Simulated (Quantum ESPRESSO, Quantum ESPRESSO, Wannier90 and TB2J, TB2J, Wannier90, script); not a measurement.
# NiO: do exchange couplings predict the energies of magnetic orders?

How well do couplings taken about one state of NiO predict the energy of another order?

Calculated with Quantum ESPRESSO, Wannier90 and TB2J; PBE, plane waves, collinear spins.

## 1. The starting structure

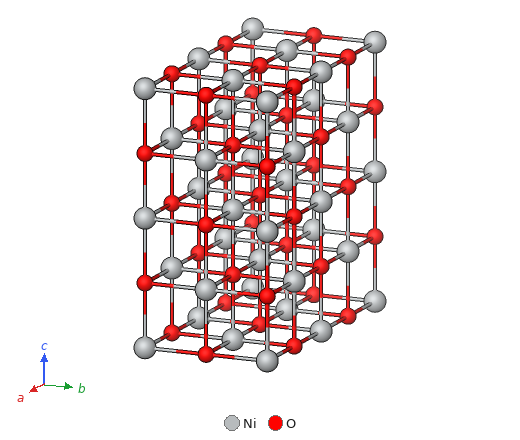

Start, viewed slightly off an axis; nickel light grey, oxygen red. 2×1×2 cells are drawn. This picture shows the conventional cell, with its axes. Some periodic images of atoms are drawn too.

The cell is taken from the Crystallography Open Database. 

## 2. Self-consistent run

Isotropic couplings come from the two spin channels of a collinear state, so this run has no spin–orbit coupling. It also sets the energy scale for the windows.

Starting order: parallel moments.

scf.in

```
&control
  calculation = 'scf', prefix = 'w', outdir = './tmp', pseudo_dir = './pseudo'
/
&system
  ibrav = 0, nat = 2, ntyp = 2
  ecutwfc = 83
  occupations = 'smearing', smearing = 'fd', degauss = 0.003675
  nbnd = 17
  nspin = 2
  starting_magnetization(1) = 0.167
/
&electrons
  conv_thr = 1e-09, mixing_beta = 0.1, mixing_mode = 'plain', electron_maxstep = 100
/
CELL_PARAMETERS angstrom
 0.00000000 2.08590164 2.08590164
 2.08590164 0.00000000 2.08590164
 2.08590164 2.08590164 0.00000000
ATOMIC_SPECIES
 Ni 1.0 Ni.upf
 O 1.0 O.upf
ATOMIC_POSITIONS crystal
 Ni 0.00000000 0.00000000 0.00000000
 O 0.50000000 0.50000000 0.50000000
K_POINTS automatic
 6 6 6 0 0 0
```

Launch:

```sh
$ OMP_NUM_THREADS=1 mpirun -n 4 pw.x -nk 4 -in scf.in > scf.out
```

Numbers of over 12 decimals in the logs are rounded to 6 here.

The log of the run:

```text
[excerpt: banner, timings and solver notes left out]
Program PWSCF v.7.5 starts
     bravais-lattice index     =            0
     lattice parameter (alat)  =       5.5745  a.u.
     unit-cell volume          =     122.4921 (a.u.)^3
     number of atoms/cell      =            2
     number of atomic types    =            2
     number of electrons       =        24.00
     number of Kohn-Sham states=           17
     kinetic-energy cutoff     =      83.0000  Ry
     charge density cutoff     =     332.0000  Ry
     scf convergence threshold =      1.0E-09
     mixing beta               =       0.1000
     number of iterations used =            8  plain     mixing
     Exchange-correlation= PBE
                           (   1   4   3   4   0   0   0)
     celldm(1)=   5.574523  celldm(2)=   0.000000  celldm(3)=   0.000000
     celldm(4)=   0.000000  celldm(5)=   0.000000  celldm(6)=   0.000000
     crystal axes: (cart. coord. in units of alat)
               a(1) = (   0.000000   0.707107   0.707107 )
               a(2) = (   0.707107   0.000000   0.707107 )
               a(3) = (   0.707107   0.707107   0.000000 )
     reciprocal axes: (cart. coord. in units 2 pi/alat)
               b(1) = ( -0.707107  0.707107  0.707107 )
               b(2) = (  0.707107 -0.707107  0.707107 )
               b(3) = (  0.707107  0.707107 -0.707107 )
     PseudoPot. # 1 for Ni read from file:
     ./pseudo/Ni.upf
     Pseudo is Norm-conserving + core correction, Zval = 18.0
     Generated using ONCVPSP code by D. R. Hamann
     PseudoPot. # 2 for O  read from file:
     ./pseudo/O.upf
     Pseudo is Norm-conserving + core correction, Zval =  6.0
     Generated using ONCVPSP code by D. R. Hamann
     atomic species   valence    mass     pseudopotential
     Ni               18.00     1.00000     Ni( 1.00)
     O                 6.00     1.00000     O ( 1.00)
     Starting magnetic structure
     atomic species   magnetization
     Ni              0.167
     O               0.000
     48 Sym. Ops., with inversion, found
   Cartesian axes
     site n.     atom                  positions (alat units)
         1        Ni     tau(   1) = (   0.0000000   0.0000000   0.0000000  )
         2        O      tau(   2) = (   0.7071068   0.7071068   0.7071068  )
     number of k points=    16  Fermi-Dirac smearing, width (Ry)=  0.0037
[... cut ...]
          k =-0.0000-0.4714 0.4714 (  1568 PWs)   bands (ev):
   -88.0108 -48.3357 -48.3355 -48.3211  -3.6078   8.2872   8.8159  10.1316
    13.5221  13.8097  14.1669  15.2485  16.3339  23.8422  24.3614  25.5970
    30.5389
          k =-0.7071 0.0000 0.0000 (  1588 PWs)   bands (ev):
   -88.0107 -48.3443 -48.3263 -48.3263  -3.6691   8.1264  10.8623  10.8623
    11.9478  14.0456  14.0456  14.6036  15.1480  21.2961  25.6525  27.2180
    31.7152
          k =-0.2357-0.4714 0.7071 (  1564 PWs)   bands (ev):
   -88.0113 -48.3378 -48.3267 -48.3204  -3.8301   8.0729   9.8165  10.1354
    13.2271  13.9997  14.1421  15.0100  16.2950  22.4751  25.6700  26.3346
    30.3319
          k =-0.1179-0.3536 0.5893 (  1566 PWs)   bands (ev):
   -88.0108 -48.3392 -48.3305 -48.3225  -3.6077   8.1028   9.1886   9.9319
    13.6870  13.7087  14.1068  15.3949  16.1261  24.0531  24.1385  26.1418
    29.5247
          k =-0.7071 0.2357 0.0000 (  1578 PWs)   bands (ev):
   -88.0106 -48.3398 -48.3307 -48.3257  -3.5865   8.4873   9.5798   9.8188
    13.1911  13.9559  14.0461  14.9912  15.5962  22.8989  25.5922  26.1349
    29.4909
     the Fermi energy is    14.7646 ev
!    total energy              =    -368.56928125 Ry
     estimated scf accuracy    <          5.9E-11 Ry
     smearing contrib. (-TS)   =      -0.00046306 Ry
     internal energy E=F+TS    =    -368.56881819 Ry
     The total energy is F=E-TS. E is the sum of the following terms:
     one-electron contribution =    -186.42002302 Ry
     hartree contribution      =     108.34286568 Ry
     xc contribution           =     -51.26835318 Ry
     ewald contribution        =    -239.22330767 Ry
     total magnetization       =     1.78 Bohr mag/cell
     absolute magnetization    =     1.79 Bohr mag/cell
     convergence has been achieved in  22 iterations
     XML data file, charge density, pseudopotentials, collected wavefunctions
     Called by init_run:
     Called by electrons:
     Called by c_bands:
     Called by *egterg:
     Called by h_psi:
                                        0.00s GPU  (     499 calls)
     General routines
     Parallel routines
=------------------------------------------------------------------------------=
   JOB DONE.
=------------------------------------------------------------------------------=
=------------------------------------------------------------------------------=
   JOB DONE.
=------------------------------------------------------------------------------=
```

Elapsed: 7.9 s, on 4 MPI ranks of Arm Neoverse V2, shared host.

Numbers from this step:

```yaml
fermi_energy: 14.76 eV
magnetization: 1.78 μB
absolute_magnetization: 1.79 μB
```

Spin moment in the sphere by atom:

```
atom  spin moment in the sphere (μB)
 Ni1                            1.43
  O2                            0.30
```

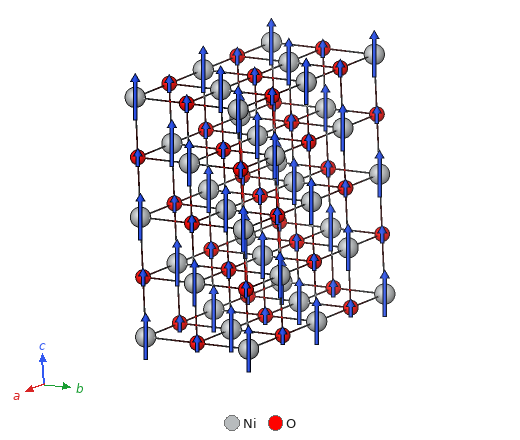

Spin moment in the sphere as arrows, the longest 1.43 μB. Up and down stand for the sign. Arrows give size and sign along the axis of quantisation, drawn up and down the page. Each arrow also spans its atom, so small moments look longer than they are. 2×1×2 conventional cells are drawn. Some periodic images of atoms are drawn too.

The run ends ferromagnetic, in the typed pattern.

## 3. States on the Wannier mesh

This interface needs every point of a uniform mesh, without symmetry, and many empty states for the outer window.

nscf.in

```
&control
  calculation = 'nscf', prefix = 'w', outdir = './tmp', pseudo_dir = './pseudo', verbosity = 'low'
/
&system
  ibrav = 0, nat = 2, ntyp = 2
  ecutwfc = 83
  occupations = 'smearing', smearing = 'fd', degauss = 0.003675
  nbnd = 21
  nspin = 2
  starting_magnetization(1) = 0.167
  nosym = .true., noinv = .true.
/
&electrons
  conv_thr = 1e-09, mixing_beta = 0.1, mixing_mode = 'plain', electron_maxstep = 100, diago_full_acc = .true.
/
CELL_PARAMETERS angstrom
 0.00000000 2.08590164 2.08590164
 2.08590164 0.00000000 2.08590164
 2.08590164 2.08590164 0.00000000
ATOMIC_SPECIES
 Ni 1.0 Ni.upf
 O 1.0 O.upf
ATOMIC_POSITIONS crystal
 Ni 0.00000000 0.00000000 0.00000000
 O 0.50000000 0.50000000 0.50000000
K_POINTS crystal
216
 0.0000000000 0.0000000000 0.0000000000 0.00462963
 0.0000000000 0.0000000000 0.1666666667 0.00462963
 0.0000000000 0.0000000000 0.3333333333 0.00462963
 ... (the rest of the uniform mesh)
```

Launch:

```sh
$ OMP_NUM_THREADS=1 mpirun -n 4 pw.x -nk 4 -in nscf.in > nscf.out
```

The log of the run:

```text
[excerpt: banner, timings and solver notes left out]
[banner, memory and clock lines left out]
     bravais-lattice index     =            0
     lattice parameter (alat)  =       5.5745  a.u.
     unit-cell volume          =     122.4921 (a.u.)^3
     number of atoms/cell      =            2
     number of atomic types    =            2
     number of electrons       =        24.00
     number of Kohn-Sham states=           21
     kinetic-energy cutoff     =      83.0000  Ry
     charge density cutoff     =     332.0000  Ry
[...]
new r_m :   0.2917 (alat units)  1.6260 (a.u.) for type    2
     The potential is recalculated from file :
     ./tmp/w.save/charge-density
     Starting wfcs are   14 randomized atomic wfcs +    7 random wfcs
     Band Structure Calculation
     End of band structure calculation
     Number of k-points >= 100: set verbosity='high' to print the bands.
     the Fermi energy is    14.7645 ev
     (compare with:    14.7646 eV, computed in scf)
     XML data file, pseudopotentials, collected wavefunctions
                                        0.00s GPU  (    3599 calls)
                                        0.00s GPU  (    3599 calls)
```

Wall time 32 s (4 MPI ranks).

## 4. The interface to Wannier90, spin up

Overlaps and projections are written for Wannier90; the same call with spin_component = 'down' serves the other channel.

pw2wan.in

```
&inputpp
  outdir = './tmp', prefix = 'w', seedname = 'w_up'
  write_mmn = .true., write_amn = .true., spin_component = 'up'
/
```

Launch:

```sh
$ OMP_NUM_THREADS=1 mpirun -n 4 pw2wannier90.x -in pw2wan.in > pw2wannier90_up.out
```

The log of the run:

```text
[excerpt: banner, timings and solver notes left out]
[banner, memory and clock lines left out]
     Reading nscf_save data
     ./tmp/w.save/
     IMPORTANT: XC functional enforced from input :
     Exchange-correlation= PBE
                           (   1   4   3   4   0   0   0)
     Any further DFT definition will be discarded
     Please, verify this is what you really want
     Reading collected, re-writing distributed wavefunctions
      Spin CASE ( up )
  Wannier mode is: standalone
  -----------------
  *** Reading nnkp
  -----------------
[...]
0.000000    0.000000    0.000000  2  2  1    1.000000
[... cut ...]
  Reading data about k-point neighbours
  All neighbours are found
  Opening pp-files
  *** Compute  A projections
  Number of local k points =      432
     431     432
  AMN calculated
  ---------------
  *** Compute  M
  ---------------
  Number of local k points =      432
     431     432
  MMN calculated
  *** Orbital terms are not computed
  *** SHC terms are not computed
  ----------------
  *** Write bands
  ----------------
  *** Plot info is not printed
  *** Parity info is not printed
  ------------
  *** Stop pp
  ------------
     Internal routines:
     Internal routines:
```

It took 10 s on 4 MPI ranks.

## 5. Wannier90, spin up

Wannier90 first disentangles the subspace, then fixes the gauge.

w_up.win

```
num_wann = 10
num_bands = 17
exclude_bands = 1-4
dis_win_max = 37.02
dis_froz_max = 17.76
dis_num_iter = 200
dis_conv_tol = 1e-7
dis_mix_ratio = 0.8
num_iter = 100
conv_tol = 1e-6
conv_window = 4
num_print_cycles = 50
guiding_centres = true
write_hr = true
write_xyz = true
begin projections
f=0.000000,0.000000,0.000000:s;d
f=0.500000,0.500000,0.500000:s;p
end projections
begin unit_cell_cart
ang
 0.00000000 2.08590164 2.08590164
 2.08590164 0.00000000 2.08590164
 2.08590164 2.08590164 0.00000000
end unit_cell_cart
begin atoms_frac
Ni 0.00000000 0.00000000 0.00000000
O 0.50000000 0.50000000 0.50000000
end atoms_frac
mp_grid = 6 6 6
begin kpoints
 0.0000000000 0.0000000000 0.0000000000
 0.0000000000 0.0000000000 0.1666666667
 0.0000000000 0.0000000000 0.3333333333
 ... (the rest of the uniform mesh)
end kpoints
```

Launch:

```sh
$ OMP_NUM_THREADS=1 mpirun -n 4 wannier90.x w_up > wannier90_up.out
```

The log of the run:

```text
[excerpt: banners, tables of k-points and intermediate centres left out]
                                    SYSTEM
                                    ------
                              Lattice Vectors (Ang)
                    a_1     0.000000   2.085902   2.085902
                    a_2     2.085902   0.000000   2.085902
                    a_3     2.085902   2.085902   0.000000
                   Unit Cell Volume:      18.15146  (Ang^3)
                        Reciprocal-Space Vectors (Ang^-1)
                    b_1    -1.506108   1.506108   1.506108
[...]
 All done: wannier90 exiting
```

This step gave:

```
gauge-invariant spread : 5.415 Å²
diagonal spread        : 0 Å²
off-diagonal spread    : 0.9515 Å²
total spread           : 6.367 Å²
```

Interpolated by postw90 (geninterp) along a path through the zone, the model misses the run's bands near the Fermi energy by 2 meV r.m.s. (6.2 meV at most).

## 6. Subspace and localisation, spin down

w_dn.win is the same file as w_up.win; the overlaps are those of the other spin channel.

Launch:

```sh
$ OMP_NUM_THREADS=1 mpirun -n 4 wannier90.x w_dn > wannier90_dn.out
```

The log of the run:

```text
[excerpt: banners, tables of k-points and intermediate centres left out]
                                    SYSTEM
                                    ------
                              Lattice Vectors (Ang)
                    a_1     0.000000   2.085902   2.085902
                    a_2     2.085902   0.000000   2.085902
                    a_3     2.085902   2.085902   0.000000
                   Unit Cell Volume:      18.15146  (Ang^3)
                        Reciprocal-Space Vectors (Ang^-1)
                    b_1    -1.506108   1.506108   1.506108
[...]
 All done: wannier90 exiting
```

Read from the output:

```
gauge-invariant spread : 5.648 Å²
diagonal spread        : 0 Å²
off-diagonal spread    : 0.9890 Å²
total spread           : 6.637 Å²
```

Interpolated by postw90 (geninterp) along a path through the zone, the model misses the run's bands near the Fermi energy by 2.3 meV r.m.s. (8.2 meV at most).

## 7. Couplings by TB2J, mesh 9×9×9

TB2J builds Green's functions from the two spin models and rotates the on-site exchange splitting of each magnetic atom.

Launch:

```sh
$ OMP_NUM_THREADS=1 wann2J.py --posfile POSCAR --efermi 14.7646 --kmesh 9 9 9 --elements Ni --prefix_up w_up --prefix_down w_dn --emin -21.6 --nz 60 --rcut 8 --np 1 --output_path TB2J_results > tb2j.out
```

The log of the run:

```text
TB2J version 0.9.22
Copyright (C) 2018-2026  TB2J group.
This software is distributed with the 2-Clause BSD License, without any warranty. For more details, see the LICENSE file delivered with this software.
Reading atomic structure from file ./POSCAR.
Reading Wannier90 hamiltonian: spin up.
Reading Wannier90 hamiltonian: spin down.
Starting to calculate exchange.
Using CPU for calculation.
starting to prepare eigenvalues and eigenvectors for 729 k-points...
Finished preparing eigenvalues and eigenvectors.
starting to prepare eigenvalues and eigenvectors for 729 k-points...
Finished preparing eigenvalues and eigenvectors.
A gap is found at -20.928138, set emin to it.
Green's function Calculation started.
All calculation finished. The results are in TB2J_results directory.
```

The first shells (meV; mean, least and largest); the sums below use all pairs:

```
 pair  distance (Å)  pairs    mean   least  largest
Ni-Ni         2.950     12    1.25    1.24     1.25
Ni-Ni         4.172      6   -42.7   -42.7    -42.7
Ni-Ni         5.109     24  -0.246  -0.254   -0.239
Ni-Ni         5.900     12    2.39    2.39     2.39
Ni-Ni         6.596     24  -0.202  -0.203   -0.202
Ni-Ni         7.226      8  0.0459  0.0458   0.0462
```

A run on the coarser mesh 7×7×7 gave 1.20 meV for the first shell, close to this value; farther shells can move more.

(Part 1 of 2 ends here.)

[Logs and program files are shortened in this print: banners, set-up blocks, solver, clock and traceback lines can be left out without a mark of their own.]

[Logs are printed without paths, hosts, clocks, repeated set-up lines and the standing remarks that a program may print on its own settings, such as how far it seeks lower states.]

[Hosts, paths, dates, database ids (printed as entryN), source tags and the programs' standing remarks are cut or masked in the printed files.]

[Where a cell is said to come from a database of computed structures, the database is the Materials Project.]

[Lattice constants of own cells that a recipe calls measured were typed without a cited source.]
